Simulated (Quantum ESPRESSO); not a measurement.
# Dielectric function and optical constants of RbCl

Aim: the dielectric function of RbCl, and the optical constants that follow from it. The cell comes from an older database entry, whose edges can differ from later determinations, mostly by under a per cent.

Calculated with Quantum ESPRESSO 7.5; DFT, PBE, plane waves with norm-conserving potentials (PseudoDojo), scalar-relativistic, independent-particle optical response without local fields and without the non-local commutator.

The database entry behind the starting cell differs from later determinations by our own check (about 0.5 % short), so it need not match the best structure at ambient conditions.

### 1. Set-up

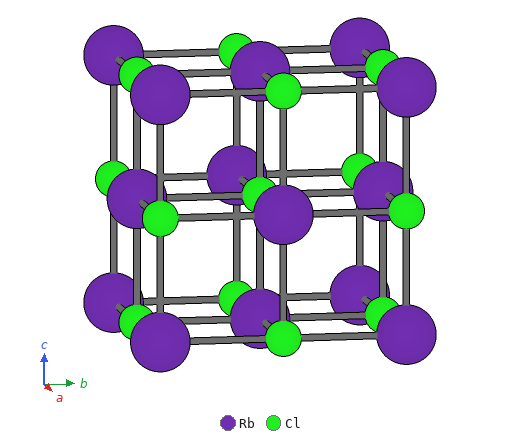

The starting structure, seen slightly off an axis (rubidium purple, chlorine green). This picture shows the conventional cell, with its axes. Some periodic images of atoms are drawn too.

### 2. Ground state

First the ground state: is it a metal or has it a gap?

This step: DFT, PBE, plane waves with norm-conserving potentials (PseudoDojo), scalar-relativistic, ground state (Quantum ESPRESSO 7.5).

The input, scf.in:

```
&control
  calculation = 'scf'
  prefix = 'x'
  outdir = './tmp'
  pseudo_dir = './'
  verbosity = 'high'
/
&system
  ibrav = 0
  nat = 2
  ntyp = 2
  ecutwfc = 70
  occupations = 'smearing'
  smearing = 'fd'
  degauss = 0.003675
  nbnd = 12
/
&electrons
  conv_thr = 1e-09
  electron_maxstep = 100
/
ATOMIC_SPECIES
  Rb 1.0 Rb.upf
  Cl 1.0 Cl.upf
CELL_PARAMETERS angstrom
  0.000000000000 3.274000000000 3.274000000000
  3.274000000000 0.000000000000 3.274000000000
  3.274000000000 3.274000000000 0.000000000000
ATOMIC_POSITIONS crystal
  Rb 0.000000000000 0.000000000000 0.000000000000
  Cl 0.500000000000 0.500000000000 0.500000000000
K_POINTS automatic
  6 6 6 0 0 0
```

The run is started by

```console
> mpirun -n 4 pw.x -nk 4 -in scf.in
```

What it wrote:

```text
for quantum simulation of materials; please cite

     using ibrav=0 with symmetry is DISCOURAGED, use correct ibrav instead

     G-vector sticks info
     --------------------
     sticks:   dense  smooth     PW     G-vecs:    dense   smooth      PW
     Sum        1483    1483    433                37461    37461    5817

     Using Slab Decomposition

     bravais-lattice index     =            0
     lattice parameter (alat)  =       8.7497  a.u.
     unit-cell volume          =     473.6555 (a.u.)^3
     number of atoms/cell      =            2
     number of atomic types    =            2
     number of electrons       =        16.00
     number of Kohn-Sham states=           12
     kinetic-energy cutoff     =      70.0000  Ry
     charge density cutoff     =     280.0000  Ry
     scf convergence threshold =      1.0E-09
     mixing beta               =       0.7000
     number of iterations used =            8  plain     mixing
     Exchange-correlation= PBE
                           (   1   4   3   4   0   0   0)

     celldm(1)=   8.749687  celldm(2)=   0.000000  celldm(3)=   0.000000
     celldm(4)=   0.000000  celldm(5)=   0.000000  celldm(6)=   0.000000

     crystal axes: (cart. coord. in units of alat)
               a(1) = (   0.000000   0.707107   0.707107 )
               a(2) = (   0.707107   0.000000   0.707107 )
               a(3) = (   0.707107   0.707107   0.000000 )

     reciprocal axes: (cart. coord. in units 2 pi/alat)
               b(1) = ( -0.707107  0.707107  0.707107 )
               b(2) = (  0.707107 -0.707107  0.707107 )
               b(3) = (  0.707107  0.707107 -0.707107 )

     ./Rb.upf
     Pseudo is Norm-conserving + core correction, Zval =  9.0
     Generated using ONCVPSP code by D. R. Hamann
     Using radial grid of 2308 points,  6 beta functions with:
                l(1) =   0
                l(2) =   0
                l(3) =   1
                l(4) =   1
                l(5) =   2
                l(6) =   2

     ./Cl.upf
     Pseudo is Norm-conserving + core correction, Zval =  7.0
     Generated using ONCVPSP code by D. R. Hamann
     Using radial grid of 1028 points,  6 beta functions with:
                l(1) =   0
                l(2) =   0
                l(3) =   1
                l(4) =   1
                l(5) =   2
                l(6) =   2

     atomic species   valence    mass     pseudopotential
     Rb                9.00     1.00000     Rb( 1.00)
     Cl                7.00     1.00000     Cl( 1.00)

     48 Sym. Ops., with inversion, found

                                    s                        frac. trans.

     [... symmetry matrices left out ...]
   Cartesian axes

     site n.     atom                  positions (alat units)
         1        Rb     tau(   1) = (   0.0000000   0.0000000   0.0000000  )
         2        Cl     tau(   2) = (   0.7071068   0.7071068   0.7071068  )

   Crystallographic axes

     site n.     atom                  positions (cryst. coord.)
         1        Rb     tau(   1) = (  0.0000000  0.0000000  0.0000000  )
         2        Cl     tau(   2) = (  0.5000000  0.5000000  0.5000000  )

     number of k points=    16  Fermi-Dirac smearing, width (Ry)=  0.0037
                       cart. coord. in units 2pi/alat
        k(    1) = (   0.0000000   0.0000000   0.0000000), wk =   0.0092593
        k(    2) = (   0.1178511   0.1178511  -0.1178511), wk =   0.0740741
        k(    3) = (   0.2357023   0.2357023  -0.2357023), wk =   0.0740741
        k(    4) = (  -0.3535534  -0.3535534   0.3535534), wk =   0.0370370
        k(    5) = (   0.2357023   0.0000000  -0.0000000), wk =   0.0555556
        k(    6) = (   0.3535534   0.1178511  -0.1178511), wk =   0.2222222
        k(    7) = (  -0.2357023  -0.4714045   0.4714045), wk =   0.2222222
        k(    8) = (  -0.1178511  -0.3535534   0.3535534), wk =   0.2222222
        k(    9) = (   0.0000000  -0.2357023   0.2357023), wk =   0.1111111
        k(   10) = (   0.4714045   0.0000000  -0.0000000), wk =   0.0555556
        k(   11) = (  -0.1178511  -0.5892557   0.5892557), wk =   0.2222222
        k(   12) = (  -0.0000000  -0.4714045   0.4714045), wk =   0.1111111
        k(   13) = (  -0.7071068   0.0000000   0.0000000), wk =   0.0277778
        k(   14) = (  -0.2357023  -0.4714045   0.7071068), wk =   0.2222222
        k(   15) = (  -0.1178511  -0.3535534   0.5892557), wk =   0.2222222
        k(   16) = (  -0.7071068   0.2357023   0.0000000), wk =   0.1111111

                       cryst. coord.
[...]
k(    9) = (   0.0000000   0.1666667  -0.1666667), wk =   0.1111111
        k(   10) = (  -0.0000000   0.3333333   0.3333333), wk =   0.0555556
        k(   11) = (   0.0000000   0.3333333  -0.5000000), wk =   0.2222222
        k(   12) = (   0.0000000   0.3333333  -0.3333333), wk =   0.1111111
        k(   13) = (   0.0000000  -0.5000000  -0.5000000), wk =   0.0277778
        k(   14) = (   0.1666667   0.3333333  -0.5000000), wk =   0.2222222
        k(   15) = (   0.1666667   0.3333333  -0.3333333), wk =   0.2222222
        k(   16) = (   0.1666667  -0.5000000  -0.3333333), wk =   0.1111111

     Dense  grid:    37461 G-vectors     FFT dimensions: (  48,  48,  48)

     Initial potential from superposition of free atoms

     starting charge      15.9752, renormalised to      16.0000
     Starting wfcs are    9 randomized atomic wfcs +    3 random wfcs

     Self-consistent Calculation

     iteration #  1     ecut=    70.00 Ry     beta= 0.70
     Davidson diagonalization with overlap

            67 MiB given to the printing process from OS
            29 MiB allocation reported by mallinfo(arena+hblkhd)
------------------
     ethr =  1.00E-02,  avg # of iterations =  6.6

     Threshold (ethr) on eigenvalues was too large:
     Diagonalizing with lowered threshold

     Davidson diagonalization with overlap

            69 MiB given to the printing process from OS
            33 MiB allocation reported by mallinfo(arena+hblkhd)
------------------
     ethr =  5.33E-04,  avg # of iterations =  2.0

     total energy              =     -87.20658997 Ry
     estimated scf accuracy    <       0.08317677 Ry

     iteration #  2     ecut=    70.00 Ry     beta= 0.70
     Davidson diagonalization with overlap

            81 MiB given to the printing process from OS
            40 MiB allocation reported by mallinfo(arena+hblkhd)
------------------
     ethr =  5.20E-04,  avg # of iterations =  2.5

     total energy              =     -87.23039263 Ry
     estimated scf accuracy    <       0.02663287 Ry

     iteration #  3     ecut=    70.00 Ry     beta= 0.70
     Davidson diagonalization with overlap

            82 MiB given to the printing process from OS
            41 MiB allocation reported by mallinfo(arena+hblkhd)
------------------
     ethr =  1.66E-04,  avg # of iterations =  2.9

     total energy              =     -87.23596625 Ry
     estimated scf accuracy    <       0.00041032 Ry

     iteration #  4     ecut=    70.00 Ry     beta= 0.70
     Davidson diagonalization with overlap

            83 MiB given to the printing process from OS
            42 MiB allocation reported by mallinfo(arena+hblkhd)
------------------
     ethr =  2.56E-06,  avg # of iterations = 11.7

     total energy              =     -87.23604309 Ry
     estimated scf accuracy    <       0.00001086 Ry

     iteration #  5     ecut=    70.00 Ry     beta= 0.70
     Davidson diagonalization with overlap

            84 MiB given to the printing process from OS
            43 MiB allocation reported by mallinfo(arena+hblkhd)
------------------
     ethr =  6.79E-08,  avg # of iterations =  2.9

     total energy              =     -87.23604617 Ry
     estimated scf accuracy    <       0.00000054 Ry

     iteration #  6     ecut=    70.00 Ry     beta= 0.70
     Davidson diagonalization with overlap

            85 MiB given to the printing process from OS
            45 MiB allocation reported by mallinfo(arena+hblkhd)
------------------
     ethr =  3.37E-09,  avg # of iterations =  2.8

     total energy              =     -87.23604648 Ry
     estimated scf accuracy    <       0.00000009 Ry

     iteration #  7     ecut=    70.00 Ry     beta= 0.70
     Davidson diagonalization with overlap

            87 MiB given to the printing process from OS
            46 MiB allocation reported by mallinfo(arena+hblkhd)
------------------
     ethr =  5.64E-10,  avg # of iterations =  2.0

     total energy              =     -87.23604650 Ry
     estimated scf accuracy    <          1.7E-09 Ry

     iteration #  8     ecut=    70.00 Ry     beta= 0.70
     Davidson diagonalization with overlap

            88 MiB given to the printing process from OS
            47 MiB allocation reported by mallinfo(arena+hblkhd)
------------------
     ethr =  1.08E-11,  avg # of iterations =  3.2

     End of self-consistent calculation

          k = 0.0000 0.0000 0.0000 (  4645 PWs)   bands (ev):

   -22.7401 -10.8570  -6.7835  -6.7835  -6.7835   1.1545   1.1545   1.1545
     6.2036   9.1510   9.1510   9.1510

     occupation numbers
     1.0000   1.0000   1.0000   1.0000   1.0000   1.0000   1.0000   1.0000
     0.0000   0.0000   0.0000   0.0000

          k = 0.1179 0.1179-0.1179 (  4711 PWs)   bands (ev):

   -22.7358 -10.8741  -6.7867  -6.7867  -6.7758   0.8924   1.0619   1.0619
     6.8332   8.9837   9.4999   9.4999

     occupation numbers
     1.0000   1.0000   1.0000   1.0000   1.0000   1.0000   1.0000   1.0000
     0.0000   0.0000   0.0000   0.0000

          k = 0.2357 0.2357-0.2357 (  4693 PWs)   bands (ev):

   -22.7272 -10.9080  -6.7929  -6.7929  -6.7608   0.4593   0.8870   0.8870
     8.1803   8.9940  10.4664  10.4664

     occupation numbers
     1.0000   1.0000   1.0000   1.0000   1.0000   1.0000   1.0000   1.0000
     0.0000   0.0000   0.0000   0.0000

          k =-0.3536-0.3536 0.3536 (  4664 PWs)   bands (ev):

   -22.7228 -10.9248  -6.7959  -6.7959  -6.7535   0.2726   0.8042   0.8042
     8.9502   9.1890  11.3669  11.3669

     occupation numbers
     1.0000   1.0000   1.0000   1.0000   1.0000   1.0000   1.0000   1.0000
     0.0000   0.0000   0.0000   0.0000

     [... further k points left out ...]

     the Fermi energy is     3.3244 ev

!    total energy              =     -87.23604650 Ry
     estimated scf accuracy    <          1.4E-10 Ry
     smearing contrib. (-TS)   =       0.00000000 Ry
     internal energy E=F+TS    =     -87.23604650 Ry

     The total energy is F=E-TS. E is the sum of the following terms:
     one-electron contribution =     -20.43301849 Ry
     hartree contribution      =      15.66723436 Ry
     xc contribution           =     -23.20545234 Ry
     ewald contribution        =     -59.26481003 Ry

     convergence has been achieved in   8 iterations

     XML data file, charge density, pseudopotentials, collected wavefunctions

                                        0.00s GPU  (     184 calls)

=------------------------------------------------------------------------------=
   JOB DONE.
=------------------------------------------------------------------------------=
```

Run time: 8.7 s. Hardware: 4 MPI ranks of Intel Xeon Platinum 8259CL at 2.50GHz (Skylake/Cascade Lake), shared host; peak memory 0.09 GiB.

Read-outs, printed or worked out from the files:

```
total energy           : -87.24 Ry
gap on the k-mesh      : 5.049 eV
direct gap on the mesh : 5.049 eV
```

There is a gap, 5.05 eV on this mesh (points off the mesh can give less), so no carriers' term is needed.

(Part 1 of 3 ends here.)

[Machine, clock, banner and «Message from routine» lines are left out of the logs.]

[Logs are printed without paths, hosts, clocks, repeated set-up lines and the standing remarks that a program may print on its own settings, such as how far it seeks lower states.]

[Hosts, paths, dates, database ids (printed as entryN), source tags and the programs' standing remarks are cut or masked in the printed files.]
